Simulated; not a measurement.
# Dielectric function of MoTe₂

MoTe₂ (space group P6₃/mmc, No. 194), a = 3.518 Å and c = 13.974 Å. The response was computed with PBE, from independent transitions between the bands, on a mesh of 9 × 9 × 2 k-points, with Gaussian lines of 0.17 eV full width.

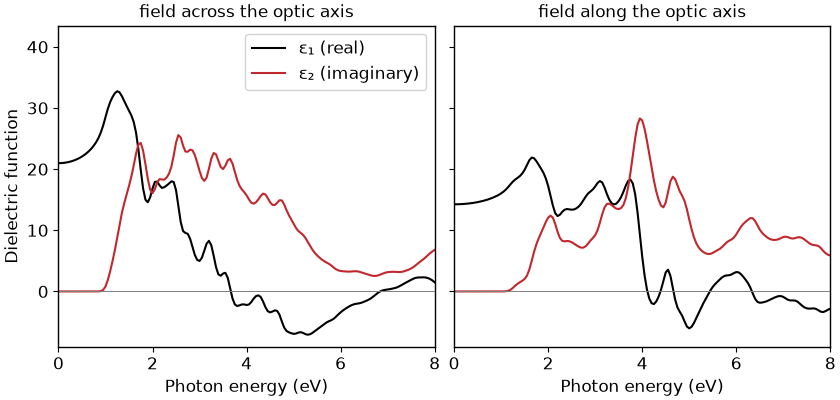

The curve of ε₁ starts from ε∞ = 20.98 with the field across the optic axis, which gives a refractive index of 4.58 for light well below the gap. ε₂ is largest at 2.5 eV (25.6) and almost as large at 1.7 eV, with further clear peaks at 3.3 and 3.6 eV. Between 3.7 and 6.8 eV ε₁ is negative; at normal incidence a surface reflects 24 to 63 % of that light. With the field along the optic axis, ε₁ starts from 14.25 (an index of 3.77). ε₂ is largest at 4.0 eV, where it reaches 28.3, with further clear peaks at 2.0, 4.7 and 6.3 eV. ε₁ first turns negative at 4.1 eV. The smallest vertical gap on the mesh is 1.04 eV.

Small bumps, above all near the onset, can be left over from the k-mesh. Local fields are left out. The smallest gap of all, 0.84 eV on the mesh, is indirect; the weak absorption that sets in there needs phonons and is missing here. PBE as a rule gives too small a gap, while the missing spin–orbit coupling, sizeable for Te, as a rule widens it.

Cost of the run (SCF and optical response, PBE, Te2Mo, 6 atoms, k-mesh 7×7×2, cutoff 420 eV, dense mesh 9×9×2): 80 s of wall time on 4 threads of Intel Xeon 6975P-C (Granite Rapids), shared host.
